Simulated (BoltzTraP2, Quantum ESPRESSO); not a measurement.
## Strain and the band edges of TlCl

Wanted: volume and shear deformation potentials of TlCl, with elastic constants from the same runs. The cell was relaxed beforehand at this level; its volume lies 11.5 % under that of the starting entry.

Main program and level: Quantum ESPRESSO 7.5; DFT LDA, scalar-relativistic, plane waves, GBRV ultrasoft pseudopotentials.

The database entry behind the starting cell differs from later determinations by our own check (0.1 to 0.3 % short, probably kX units), so it need not match the best structure at ambient conditions.

## (1) The structure

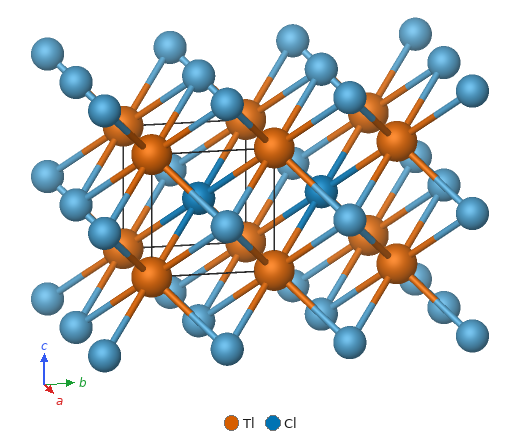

The starting structure, seen slightly off an axis (thallium orange, chlorine blue). 1×2×1 cells are drawn. Some periodic images of atoms are drawn too.

Structure file:

```cif
data_structure
_symmetry_space_group_name_H-M 'P 1'
_symmetry_Int_Tables_number 1
_cell_length_a 3.6817
_cell_length_b 3.6817
_cell_length_c 3.6817
_cell_angle_alpha 90.000
_cell_angle_beta 90.000
_cell_angle_gamma 90.000
_cell_volume 49.90
loop_
_atom_site_label
_atom_site_type_symbol
_atom_site_fract_x
_atom_site_fract_y
_atom_site_fract_z
_atom_site_occupancy
Tl1 Tl 0.00000 0.00000 0.00000 1
Cl2 Cl 0.50000 0.50000 0.50000 1
```

## (2) Ground state

The self-consistent density of the unstrained cell, on which its band runs build.

scf.in

```
&control
   calculation = 'scf'
   prefix = 'x'
   outdir = './tmp'
   pseudo_dir = './pseudo'
   tprnfor = .true.
   tstress = .true.
/
&system
   ibrav = 0
   nat = 2
   ntyp = 2
   ecutwfc = 40.0
   ecutrho = 240.0
   occupations = 'fixed'
   nbnd = 12
/
&electrons
   conv_thr = 1.0d-12
   mixing_beta = 0.7
   electron_maxstep = 100
/
ATOMIC_SPECIES
 Tl    204.3800  Tl.upf
 Cl     35.4500  Cl.upf
CELL_PARAMETERS angstrom
     3.681696780    0.000000000    0.000000000
     0.000000000    3.681696780    0.000000000
     0.000000000    0.000000000    3.681696780
ATOMIC_POSITIONS crystal
 Tl     0.000000000   0.000000000   0.000000000
 Cl     0.500000000   0.500000000   0.500000000
K_POINTS automatic
 6 6 6 0 0 0
```

Launch:

```
$ OMP_NUM_THREADS=1 mpirun -n 4 pw.x -nk 4 -in scf.in > scf.out
```

The program printed:

```text
Program PWSCF v.7.5

     This program is part of the open-source Quantum ESPRESSO suite
     for quantum simulation of materials; please cite
         "P. Giannozzi et al., J. Phys.:Condens. Matter 21 395502 (2009);
         "P. Giannozzi et al., J. Phys.:Condens. Matter 29 465901 (2017);
         "P. Giannozzi et al., J. Chem. Phys. 152 154105 (2020);
     in publications or presentations arising from this work. More details at

     Message from routine setup:
[...]
Computing stress (Cartesian axis) and pressure

     negative rho (up, down):  6.474E-02 0.000E+00
          total   stress  (Ry/bohr**3)                   (kbar)     P=       -5.66
  -0.00003847   0.00000000   0.00000000           -5.66        0.00        0.00
   0.00000000  -0.00003847   0.00000000            0.00       -5.66        0.00
   0.00000000   0.00000000  -0.00003847            0.00        0.00       -5.66

     Writing all to output data dir ./tmp/x.save/ :
     XML data file, charge density, pseudopotentials, collected wavefunctions

   JOB DONE.
[key lines of the parts left out:]
!    total energy              =    -178.28508283 Ry
convergence has been achieved in  23 iterations
```

The job ended after 5 s (4 MPI ranks of Arm Neoverse V2, shared host; peak memory 0.08 GiB).

Numbers from this step:

```yaml
free_energy: -2425.6921 eV
energy_per_atom: -1212.8461 eV
volume_per_atom: 24.95 Å³
pressure: -0.5660 GPa
gap_on_the_ground_state_mesh: 1.540 eV
```

At this level the gap is 1.54 eV on the k-mesh of the self-consistent run, which can miss the band edges.

## (3) Curvature at the band edges

Central differences along 13 directions give the curvature at each extremum. Two step lengths are used, which the caption names.

bands.in

```
&control
  verbosity = 'high'
   calculation = 'bands'
   prefix = 'x'
   outdir = './tmp'
   pseudo_dir = './pseudo'
/
&system
  nbnd = 18
   ibrav = 0
   nat = 2
   ntyp = 2
   ecutwfc = 40.0
   ecutrho = 240.0
   occupations = 'fixed'
/
&electrons
  diago_full_acc = .true.
  diago_thr_init = 1.0d-9
   conv_thr = 1.0d-12
   mixing_beta = 0.7
   electron_maxstep = 100
/
ATOMIC_SPECIES
 Tl    204.3800  Tl.upf
 Cl     35.4500  Cl.upf
CELL_PARAMETERS angstrom
     3.681696780    0.000000000    0.000000000
     0.000000000    3.681696780    0.000000000
     0.000000000    0.000000000    3.681696780
ATOMIC_POSITIONS crystal
 Tl     0.000000000   0.000000000   0.000000000
 Cl     0.500000000   0.500000000   0.500000000
K_POINTS crystal
 159
   0.000000000  0.000000000 -0.500000000 1
   0.023438410  0.000000000 -0.500000000 1
   0.000000000  0.023438410 -0.500000000 1
   0.000000000  0.000000000 -0.476561590 1
   0.016573458  0.016573458 -0.500000000 1
   0.016573458 -0.016573458 -0.500000000 1
   0.016573458  0.000000000 -0.483426542 1
   0.016573458  0.000000000 -0.516573458 1
      [... 151 more points cut here ...]
```

Launch:

```
$ OMP_NUM_THREADS=1 mpirun -n 4 pw.x -nk 4 -in bands.in > bands.out
```

The program printed:

```text
[banner, memory and clock lines left out]
Program PWSCF v.7.5

     Atomic positions and unit cell read from directory:
     ./tmp/x.save/

     Message from routine setup:
     using ibrav=0 with symmetry is DISCOURAGED, use correct ibrav instead

     G-vector sticks info

     bravais-lattice index     =            0
     lattice parameter (alat)  =       6.9574  a.u.
     unit-cell volume          =     336.7756 (a.u.)^3
     number of atoms/cell      =            2
     number of atomic types    =            2
     number of electrons       =        20.00
[...]
-7.2630  -3.3044  -3.1152  -3.1100  -3.1098  -2.9679   0.4821   5.3202
[...]
21.4433  21.9136

          k = 0.0000 0.0234-0.5000 (  1432 PWs)   bands (ev):

[...]
21.4433  21.9136

          k = 0.0000 0.0000-0.4766 (  1430 PWs)   bands (ev):

[...]
21.1976  22.1625

     [... levels at further points cut ...]
          k = 0.0271-0.0271-0.5271 (  1434 PWs)   bands (ev):

    -7.2648  -3.3030  -3.1150  -3.1105  -3.1063  -2.9690   0.4989   5.2878
     5.3279   6.8004   8.5402  13.1411  13.2491  14.8946  18.5700  20.4326
    21.1075  22.0875

     XML data file, pseudopotentials, collected wavefunctions
```

The job ended after 13 s (4 MPI ranks; peak memory 0.09 GiB).

Numbers from this step:

- gap: 1.540 eV
- least direct gap at the extrema: 1.540 eV

Principal masses from central differences at 0.008 and 0.03 1/Å; none where several bands meet, where no mass tensor could be fitted or where the gap at the point is too small for a parabola; 0.04 and 0.08 1/Å away from Γ, where the plane-wave count jumps with k. Band extrema:

| band | point | k1 | k2 | k3 | valleys in the zone | degeneracy | E - E_VBM (eV) | direct gap there (eV) | m1 (m_e) | m2 (m_e) | m3 (m_e) | DOS mass of one valley (m_e) | conductivity mass (m_e) | non-parabolicity (1/eV) |
| --- | --- | --- | --- | --- | --- | --- | --- | --- | --- | --- | --- | --- | --- | --- |
| conduction | X | 0 | 0 | -0.5 | 3 | 1 | 1.54 | 1.54 | 0.123 | 0.248 | 0.248 | 0.197 | 0.186 | - |
| conduction | R | -0.5 | -0.5 | -0.5 | 1 | 3 | 1.799 | 4.005 | - | - | - | - | - | - |
| valence | X | 0 | 0 | -0.5 | 3 | 1 | 0 | 1.54 | 0.168 | 0.492 | 0.492 | 0.344 | 0.3 | - |

The refined gap is 1.540 eV, within a few meV of the value on the ground-state mesh. Spin–orbit coupling is left out, and with these heavy atoms it can move the edges and change the masses.

## (4) Ground state of the strained cell: uniform, +1 %

Uniform scaling of the cell gives the volume potentials and the stiffness against it.

The cell differs from the one that the last finished run ended in (a 3.682 → 3.719 Å, b 3.682 → 3.719 Å, c 3.682 → 3.719 Å).

Changes to scf.in since step 2:

```diff
@@ -18,3 +18,3 @@
 &electrons
-   conv_thr = 1.0d-12
+   conv_thr = 1.0d-10
    mixing_beta = 0.7
@@ -26,5 +26,5 @@
 CELL_PARAMETERS angstrom
-     3.681696780    0.000000000    0.000000000
-     0.000000000    3.681696780    0.000000000
-     0.000000000    0.000000000    3.681696780
+     3.718513748    0.000000000    0.000000000
+     0.000000000    3.718513748    0.000000000
+     0.000000000    0.000000000    3.718513748
 ATOMIC_POSITIONS crystal
```

Launch:

```
$ OMP_NUM_THREADS=1 mpirun -n 4 pw.x -nk 4 -in scf.in > scf.out
```

The program printed:

```text
[banner, memory and clock lines left out]
Program PWSCF v.7.5

     Message from routine setup:
     using ibrav=0 with symmetry is DISCOURAGED, use correct ibrav instead

     G-vector sticks info

     bravais-lattice index     =            0
     lattice parameter (alat)  =       7.0270  a.u.
     unit-cell volume          =     346.9803 (a.u.)^3
     number of atoms/cell      =            2
     number of atomic types    =            2
     number of electrons       =        20.00
[...]
Total force =     0.000000     Total SCF correction =     0.000000

     Computing stress (Cartesian axis) and pressure

     negative rho (up, down):  6.508E-02 0.000E+00
          total   stress  (Ry/bohr**3)                   (kbar)     P=      -16.48
  -0.00011205   0.00000000   0.00000000          -16.48        0.00        0.00
   0.00000000  -0.00011205   0.00000000            0.00      -16.48        0.00
   0.00000000   0.00000000  -0.00011205            0.00        0.00      -16.48

     XML data file, charge density, pseudopotentials, collected wavefunctions
[key lines of the parts left out:]
!    total energy              =    -178.28497127 Ry
convergence has been achieved in  11 iterations
```

Elapsed: 3.3 s, on 4 MPI ranks; peak memory 0.22 GiB; 13 s of CPU time.

The run ends at a pressure of -1.65 GPa.

## (5) Strained cell: uniform, +1 %

The levels at the band extrema in this cell.

bands.in

```
&control
  verbosity = 'high'
   calculation = 'bands'
   prefix = 'x'
   outdir = './tmp'
   pseudo_dir = './pseudo'
/
&system
  nbnd = 18
   ibrav = 0
   nat = 2
   ntyp = 2
   ecutwfc = 40.0
   ecutrho = 240.0
   occupations = 'fixed'
/
&electrons
  diago_full_acc = .true.
  diago_thr_init = 1.0d-9
   conv_thr = 1.0d-10
   mixing_beta = 0.7
   electron_maxstep = 100
/
ATOMIC_SPECIES
 Tl    204.3800  Tl.upf
 Cl     35.4500  Cl.upf
CELL_PARAMETERS angstrom
     3.718513748    0.000000000    0.000000000
     0.000000000    3.718513748    0.000000000
     0.000000000    0.000000000    3.718513748
ATOMIC_POSITIONS crystal
 Tl     0.000000000   0.000000000   0.000000000
 Cl     0.500000000   0.500000000   0.500000000
K_POINTS crystal
 7
   0.000000000  0.000000000  0.500000000 1
   0.000000000  0.500000000  0.000000000 1
   0.500000000  0.000000000  0.000000000 1
   0.500000000  0.500000000  0.500000000 1
   0.000000000  0.000000000  0.500000000 1
   0.000000000  0.500000000  0.000000000 1
   0.500000000  0.000000000  0.000000000 1
```

Launch:

```
$ OMP_NUM_THREADS=1 mpirun -n 4 pw.x -nk 4 -in bands.in > bands.out
```

The program printed:

```text
[banner, memory and clock lines left out]
Program PWSCF v.7.5

     Atomic positions and unit cell read from directory:
     ./tmp/x.save/

     Message from routine setup:
     using ibrav=0 with symmetry is DISCOURAGED, use correct ibrav instead

     G-vector sticks info

     bravais-lattice index     =            0
     lattice parameter (alat)  =       7.0270  a.u.
     unit-cell volume          =     346.9803 (a.u.)^3
     number of atoms/cell      =            2
     number of atomic types    =            2
     number of electrons       =        20.00
[...]
-7.5492  -3.6845  -3.5019  -3.5014  -3.5014  -3.3721   0.2194   4.9913
[...]
20.7672  21.4195

          k = 0.5000 0.0000 0.0000 (  1462 PWs)   bands (ev):

[...]
20.7672  21.4195

          k = 0.5000 0.5000 0.5000 (  1472 PWs)   bands (ev):

[...]
22.8937  22.8937

     [... levels at further points cut ...]
          k = 0.5000 0.0000 0.0000 (  1462 PWs)   bands (ev):

    -7.5492  -3.6845  -3.5019  -3.5014  -3.5014  -3.3721   0.2194   4.9913
     4.9913   6.3976   8.0233  12.7446  12.7446  14.5414  17.9264  20.0960
    20.7672  21.4195

     XML data file, pseudopotentials, collected wavefunctions
```

The job ended after 1.5 s (4 MPI ranks; peak memory 0.22 GiB; 5.8 s of CPU time).

From the highest filled level of the list; bands 1 to 10 are filled. Levels at the listed points:

| k1 | k2 | k3 | band 8 (eV) | band 9 (eV) | band 10 (eV) | band 11 (eV) | band 12 (eV) | band 13 (eV) |
| --- | --- | --- | --- | --- | --- | --- | --- | --- |
| 0 | 0 | 0.5 | -1.406 | -1.406 | 0 | 1.626 | 6.347 | 6.347 |
| 0 | 0.5 | 0 | -1.406 | -1.406 | 0 | 1.626 | 6.347 | 6.347 |
| 0.5 | 0 | 0 | -1.406 | -1.406 | 0 | 1.626 | 6.347 | 6.347 |
| 0.5 | 0.5 | 0.5 | -2.476 | -2.476 | -2.222 | 1.944 | 1.944 | 1.944 |
| 0 | 0 | 0.5 | -1.406 | -1.406 | 0 | 1.626 | 6.347 | 6.347 |
| 0 | 0.5 | 0 | -1.406 | -1.406 | 0 | 1.626 | 6.347 | 6.347 |
| 0.5 | 0 | 0 | -1.406 | -1.406 | 0 | 1.626 | 6.347 | 6.347 |

## (6) Ground state of the strained cell: uniform, -1 %

The same strain reversed: the difference of the two runs gives the linear term.

The cell differs from the one that the last finished run ended in (a 3.719 → 3.645 Å, b 3.719 → 3.645 Å, c 3.719 → 3.645 Å).

Changes to scf.in since step 4:

```diff
@@ -26,5 +26,5 @@
 CELL_PARAMETERS angstrom
-     3.718513748    0.000000000    0.000000000
-     0.000000000    3.718513748    0.000000000
-     0.000000000    0.000000000    3.718513748
+     3.644879812    0.000000000    0.000000000
+     0.000000000    3.644879812    0.000000000
+     0.000000000    0.000000000    3.644879812
 ATOMIC_POSITIONS crystal
```

Launch:

```
$ OMP_NUM_THREADS=1 mpirun -n 4 pw.x -nk 4 -in scf.in > scf.out
```

The program printed:

```text
[banner, memory and clock lines left out]
Program PWSCF v.7.5

     Message from routine setup:
     using ibrav=0 with symmetry is DISCOURAGED, use correct ibrav instead

     G-vector sticks info

     bravais-lattice index     =            0
     lattice parameter (alat)  =       6.8878  a.u.
     unit-cell volume          =     326.7731 (a.u.)^3
     number of atoms/cell      =            2
     number of atomic types    =            2
     number of electrons       =        20.00
[...]
Total force =     0.000000     Total SCF correction =     0.000000

     Computing stress (Cartesian axis) and pressure

     negative rho (up, down):  6.435E-02 0.000E+00
          total   stress  (Ry/bohr**3)                   (kbar)     P=        6.95
   0.00004723   0.00000000   0.00000000            6.95        0.00        0.00
   0.00000000   0.00004723   0.00000000            0.00        6.95        0.00
   0.00000000   0.00000000   0.00004723            0.00        0.00        6.95

     XML data file, charge density, pseudopotentials, collected wavefunctions
[key lines of the parts left out:]
!    total energy              =    -178.28442113 Ry
convergence has been achieved in  12 iterations
```

It took 3.1 s on 4 MPI ranks; peak memory 0.22 GiB.

A gap read on the k-mesh alone can miss the band edges.

## (7) Strained cell: uniform, -1 %

Changes to bands.in since step 5:

```diff
@@ -27,5 +27,5 @@
 CELL_PARAMETERS angstrom
-     3.718513748    0.000000000    0.000000000
-     0.000000000    3.718513748    0.000000000
-     0.000000000    0.000000000    3.718513748
+     3.644879812    0.000000000    0.000000000
+     0.000000000    3.644879812    0.000000000
+     0.000000000    0.000000000    3.644879812
 ATOMIC_POSITIONS crystal
```

Launch:

```
$ OMP_NUM_THREADS=1 mpirun -n 4 pw.x -nk 4 -in bands.in > bands.out
```

The program printed:

```text
[banner, memory and clock lines left out]
Program PWSCF v.7.5

     Atomic positions and unit cell read from directory:
     ./tmp/x.save/

     Message from routine setup:
     using ibrav=0 with symmetry is DISCOURAGED, use correct ibrav instead

     G-vector sticks info

     bravais-lattice index     =            0
     lattice parameter (alat)  =       6.8878  a.u.
     unit-cell volume          =     326.7731 (a.u.)^3
     number of atoms/cell      =            2
     number of atomic types    =            2
     number of electrons       =        20.00
[...]
-6.9667  -2.9155  -2.7201  -2.7070  -2.7070  -2.5488   0.7452   5.7127
[...]
22.1956  22.4300

          k = 0.5000 0.0000 0.0000 (  1406 PWs)   bands (ev):

[...]
22.1956  22.4300

          k = 0.5000 0.5000 0.5000 (  1376 PWs)   bands (ev):

[...]
23.8727  23.8727

     [... levels at further points cut ...]
          k = 0.5000 0.0000 0.0000 (  1406 PWs)   bands (ev):

    -6.9667  -2.9155  -2.7201  -2.7070  -2.7070  -2.5488   0.7452   5.7127
     5.7127   7.3753   8.8259  13.6590  13.6590  15.2123  19.0322  20.9666
    22.1956  22.4300

     XML data file, pseudopotentials, collected wavefunctions
```

It took 1.5 s on 4 MPI ranks; peak memory 0.22 GiB.

From the highest filled level of the list; bands 1 to 10 are filled. Levels at the listed points:

| k1 | k2 | k3 | band 8 (eV) | band 9 (eV) | band 10 (eV) | band 11 (eV) | band 12 (eV) | band 13 (eV) |
| --- | --- | --- | --- | --- | --- | --- | --- | --- |
| 0 | 0 | 0.5 | -1.663 | -1.663 | 0 | 1.45 | 6.284 | 6.284 |
| 0 | 0.5 | 0 | -1.663 | -1.663 | 0 | 1.45 | 6.284 | 6.284 |
| 0.5 | 0 | 0 | -1.663 | -1.663 | 0 | 1.45 | 6.284 | 6.284 |
| 0.5 | 0.5 | 0.5 | -2.812 | -2.812 | -2.194 | 1.644 | 1.644 | 1.644 |
| 0 | 0 | 0.5 | -1.663 | -1.663 | 0 | 1.45 | 6.284 | 6.284 |
| 0 | 0.5 | 0 | -1.663 | -1.663 | 0 | 1.45 | 6.284 | 6.284 |
| 0.5 | 0 | 0 | -1.663 | -1.663 | 0 | 1.45 | 6.284 | 6.284 |

## (8) Ground state of the strained cell: along z, +1 %

A stretch along z lowers the symmetry: it can split degenerate edges and shift valleys on the z axis against those on x and y.

The cell differs from the one that the last finished run ended in (a 3.645 → 3.682 Å, b 3.645 → 3.682 Å, c 3.645 → 3.719 Å).

Changes to scf.in since step 6:

```diff
@@ -26,5 +26,5 @@
 CELL_PARAMETERS angstrom
-     3.644879812    0.000000000    0.000000000
-     0.000000000    3.644879812    0.000000000
-     0.000000000    0.000000000    3.644879812
+     3.681696780    0.000000000    0.000000000
+     0.000000000    3.681696780    0.000000000
+     0.000000000    0.000000000    3.718513748
 ATOMIC_POSITIONS crystal
```

Launch:

```
$ OMP_NUM_THREADS=1 mpirun -n 4 pw.x -nk 4 -in scf.in > scf.out
```

The program printed:

```text
[banner, memory and clock lines left out]
Program PWSCF v.7.5

     Message from routine setup:
     using ibrav=0 with symmetry is DISCOURAGED, use correct ibrav instead

     G-vector sticks info

     bravais-lattice index     =            0
     lattice parameter (alat)  =       6.9574  a.u.
     unit-cell volume          =     340.1434 (a.u.)^3
     number of atoms/cell      =            2
     number of atomic types    =            2
     number of electrons       =        20.00
[...]
Total force =     0.000000     Total SCF correction =     0.000000

     Computing stress (Cartesian axis) and pressure

     negative rho (up, down):  6.486E-02 0.000E+00
          total   stress  (Ry/bohr**3)                   (kbar)     P=       -9.48
  -0.00005867   0.00000000   0.00000000           -8.63        0.00        0.00
   0.00000000  -0.00005867   0.00000000            0.00       -8.63        0.00
   0.00000000   0.00000000  -0.00007609            0.00        0.00      -11.19

     XML data file, charge density, pseudopotentials, collected wavefunctions
[key lines of the parts left out:]
!    total energy              =    -178.28512635 Ry
convergence has been achieved in  12 iterations
```

It took 4.7 s on 4 MPI ranks; peak memory 0.22 GiB.

The run ends at a pressure of -0.95 GPa.

(Continued in part 2 of 2.)

[Launcher and loader lines and one remark on files are left out of these logs.]

[Logs are printed without paths, hosts, clocks, repeated set-up lines and the standing remarks that a program may print on its own settings, such as how far it seeks lower states.]

[Hosts, paths, dates, database ids (printed as entryN), source tags and the programs' standing remarks are cut or masked in the printed files.]
